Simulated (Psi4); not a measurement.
# NF3 (nitrogen trifluoride) at wB97X/cc-pVTZ

What is the vertical ionisation energy of NF3 (nitrogen trifluoride) at wB97X/cc-pVTZ? Input form: a Python script.

The calculation is run with Psi4 1.11.

**The experiment to reproduce.**

From NIST CCCBDB, for the gas: dipole moment 0.23 D.

How close the calculation comes is told below.

### 1 The structure to begin with

The species is NF3 (4 atoms), meant as a singlet with charge 0. As SMILES, `FN(F)F`. The shape is that of a PBE0-D4/def2-TZVP optimisation.

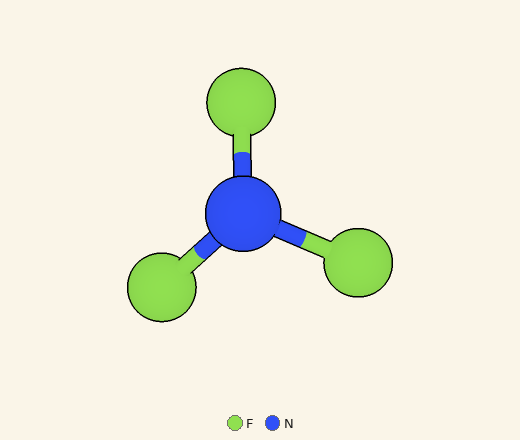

Viewed from a chosen angle; fluorine green, nitrogen blue.

### 2 Energy and forces at wB97X/cc-pVTZ

File f3n.xyz:

```xyz
4
F3N
F      0.614010     0.000340     1.066930
N      0.353420    -0.074150    -0.266250
F     -0.636280    -1.006490    -0.312240
F     -0.331150     1.080310    -0.488440
```

File f3n.py:

```python
import psi4

psi4.set_memory(2200000000)
psi4.set_num_threads(1)
psi4.core.set_output_file('run.log', False)

with open('f3n.xyz') as f:
    atoms = ''.join(f.readlines()[2:])
molecule = psi4.geometry('0 1\n' + atoms + 'symmetry c1')

psi4.set_options(dict(puream=True, e_convergence=1e-09, d_convergence=1e-08, scf_type='pk', dft_radial_points=99, dft_spherical_points=590))

e, wfn = psi4.gradient("wb97x/cc-pVTZ", molecule=molecule, return_wfn=True)
psi4.oeprop(wfn, "DIPOLE", "QUADRUPOLE", "MAYER_INDICES")
print('gradient / Eh bohr^-1')
print(e.np.round(6))
print(f'energy = {wfn.energy():.10f} Eh')
```

Command:

```sh
$ python f3n.py
```

run.log, shortened:

```text
[...]
  Running in c1 symmetry.
[...]
  Nuclear repulsion =  134.276059580442933
[...]
  Multiplicity = 1
[...]
  Nalpha       = 17
  Nbeta        = 17
[...]
    Number of basis functions: 120
[...]
   @RKS iter   1:  -354.02946785997881   -3.31374e-01   5.00855e-03 DIIS/ADIIS
[...]
   @RKS iter  11:  -354.14373488990555   -1.72804e-11   9.84697e-09 DIIS
[...]
    Orbital Energies [Eh]
    ---------------------
    Doubly Occupied:
       1A    -24.817445     2A    -24.817440     3A    -24.817432
       4A    -14.697352     5A     -1.515302     6A     -1.377888
       7A     -1.377879     8A     -0.953370     9A     -0.753407
      10A     -0.753404    11A     -0.710537    12A     -0.611464
      13A     -0.611462    14A     -0.563076    15A     -0.563074
      16A     -0.547667    17A     -0.464590
[...]
  @RKS Final Energy:  -354.14373488990555
   => Energetics <=
    Nuclear Repulsion Energy =            134.2760595804429329
    One-Electron Energy =                -758.3004240912184741
    Two-Electron Energy =                 297.5593339288191146
    DFT Exchange-Correlation Energy =     -27.6787043079491539
    Empirical Dispersion Energy =           0.0000000000000000
    VV10 Nonlocal Energy =                  0.0000000000000000
    Total Energy =                       -354.1437348899055451
[...]
  -Total Gradient:
     Atom            X                  Y                   Z
    ------   -----------------  -----------------  -----------------
       1       -0.000093917165    -0.000070867381    -0.001034240593
       2       -0.001270842156     0.000274231399     0.000964652185
       3        0.000788900364     0.000653093445    -0.000039819731
       4        0.000587067398    -0.000863141473     0.000090100038
[...]
 Multipole Moments:
 ------------------------------------------------------------------------------------
     Multipole            Electronic (a.u.)      Nuclear  (a.u.)        Total (a.u.)
 ------------------------------------------------------------------------------------
 L = 1.  Multiply by 2.5417464519 to convert [e a0] to [Debye]
 Dipole X            :         -0.2207552            0.2619290            0.0411738
 Dipole Y            :          0.0463677           -0.0549564           -0.0085887
 Dipole Z            :          0.1663170           -0.1973249           -0.0310079
 Magnitude           :                                                    0.0522545
 L = 2.  Multiply by 1.3450342976 to convert [e a0^2] to [Debye ang]
 Quadrupole XX       :        -46.6121469           31.7249747          -14.8871722
 Quadrupole XY       :         -8.4585865            8.4469461           -0.0116405
[...]
```

On the terminal:

```text
gradient / Eh bohr^-1
[[-9.400e-05 -7.100e-05 -1.034e-03]
 [-1.271e-03  2.740e-04  9.650e-04]
 [ 7.890e-04  6.530e-04 -4.000e-05]
 [ 5.870e-04 -8.630e-04  9.000e-05]]
energy = -354.1437348899 Eh
```

Wall time 38 s (1 thread of Intel Xeon 6975P-C (Granite Rapids), shared host); peak memory 0.95 GiB.

### 3 The doublet cation: a single-point energy at U-wB97X/cc-pVTZ

File job.py:

```python
import psi4

psi4.set_memory('2200 MB')
psi4.set_num_threads(1)
psi4.core.set_output_file('f3n.out', False)

m = psi4.geometry("""
1 2
F
N 1 1.36045
F 2 1.36047 1 102.12203
F 2 1.360435 1 102.12067 3 105.41318
units angstrom
symmetry c1
no_reorient
no_com
""")

options = {'basis': 'cc-pVTZ', 'reference': 'uks', 'puream': True, 'e_convergence': 1e-09, 'd_convergence': 1e-08, 'scf_type': 'pk', 'dft_radial_points': 99, 'dft_spherical_points': 590, 'maxiter': 100}
psi4.set_options(options)

e, wfn = psi4.energy("wb97x", return_wfn=True)
psi4.oeprop(wfn, "MAYER_INDICES", "DIPOLE", "QUADRUPOLE", title="WB97X")
print('E =', round(e, 9))
for k, v in sorted(psi4.core.scalar_variables().items()):
    print(f'{k:45s} {v:18.10f}')
```

Command:

```sh
$ python job.py
```

f3n.out, shortened:

```text
[...]
  Running in c1 symmetry.
[...]
  Nuclear repulsion =  134.276060384966172
[...]
  Multiplicity = 2
[...]
  Nalpha       = 17
  Nbeta        = 16
[...]
    Number of basis functions: 120
[...]
   @UKS iter   1:  -353.41073195134277    2.87362e-01   6.52989e-03 ADIIS/DIIS
[...]
   @UKS iter  14:  -353.65255552167343   -4.32010e-12   4.28416e-09 DIIS
[...]
   @S^2 Observed:                7.585524104E-01
[...]
  @UKS Final Energy:  -353.65255552167343
   => Energetics <=
    Nuclear Repulsion Energy =            134.2760603849661720
    One-Electron Energy =                -746.3307295255849567
    Two-Electron Energy =                 285.7930947662828203
    DFT Exchange-Correlation Energy =     -27.3909811473374774
    Empirical Dispersion Energy =           0.0000000000000000
    VV10 Nonlocal Energy =                  0.0000000000000000
    Total Energy =                       -353.6525555216734347
[...]
 Multipole Moments:
 ------------------------------------------------------------------------------------
     Multipole            Electronic (a.u.)      Nuclear  (a.u.)        Total (a.u.)
 ------------------------------------------------------------------------------------
 L = 1.  Multiply by 2.5417464519 to convert [e a0] to [Debye]
 Dipole X            :         -0.0540915           -0.2375810           -0.2916724
 Dipole Y            :          0.0412267            0.1809501            0.2221768
 Dipole Z            :          0.0332877            0.1462069            0.1794947
 Magnitude           :                                                    0.4082324
 L = 2.  Multiply by 1.3450342976 to convert [e a0^2] to [Debye ang]
 Quadrupole XX       :        -50.6545832           38.8578160          -11.7967672
 Quadrupole XY       :        -25.0319663           25.2215018            0.1895355
[...]
```

Standard output:

```text
E = -353.652555522
CURRENT ENERGY                                   -353.6525555217
CURRENT REFERENCE ENERGY                         -353.6525555217
DD SOLVATION ENERGY                                 0.0000000000
DFT FUNCTIONAL TOTAL ENERGY                      -353.6525555217
DFT TOTAL ENERGY                                 -353.6525555217
DFT VV10 ENERGY                                     0.0000000000
DFT XC ENERGY                                     -27.3909811473
GRID ELECTRONS ALPHA                               16.9999998410
GRID ELECTRONS BETA                                15.9999998639
GRID ELECTRONS TOTAL                               32.9999997049
NUCLEAR REPULSION ENERGY                          134.2760603850
ONE-ELECTRON ENERGY                              -746.3307295256
PCM POLARIZATION ENERGY                             0.0000000000
PE ENERGY                                           0.0000000000
SCF ITERATION ENERGY                             -353.6525555217
SCF ITERATIONS                                     14.0000000000
SCF TOTAL ENERGY                                 -353.6525555217
TWO-ELECTRON ENERGY                               285.7930947663
XC GRID RADIAL POINTS                              99.0000000000
XC GRID SPHERICAL POINTS                          590.0000000000
XC GRID TOTAL POINTS                           223950.0000000000
```

Wall time 25 s (1 thread of Intel Xeon 6975P-C (Granite Rapids), shared host); peak memory 0.95 GiB.

### 4 Outcome

At wB97X/cc-pVTZ:

```
                                          quantity          value
                         singlet NF3: total energy  -354.14373 Eh
                        singlet NF3: dipole moment         0.13 D
                          singlet NF3: HOMO energy      -12.64 eV
                          singlet NF3: LUMO energy        3.57 eV
                        singlet NF3: HOMO–LUMO gap       16.21 eV
             singlet NF3: largest force on an atom     0.083 eV/Å
                      doublet cation: total energy  -353.65256 Eh
doublet cation: HOMO energy (highest over α and β)      -23.60 eV
 doublet cation: LUMO energy (lowest over α and β)      -14.04 eV
                              doublet cation: ⟨S²⟩          0.759
vertical ionisation energy (to the doublet cation)      13.366 eV
```

Removing an electron at fixed nuclei costs 13.37 eV (308 kcal/mol). −ε(HOMO) before ionisation, 12.64 eV, is 0.72 eV below this ionisation energy. At wB97X/cc-pVTZ: Experiment gives 0.23 D for the dipole moment (NIST CCCBDB), so the computed value is 0.10 D (42 %) too low.
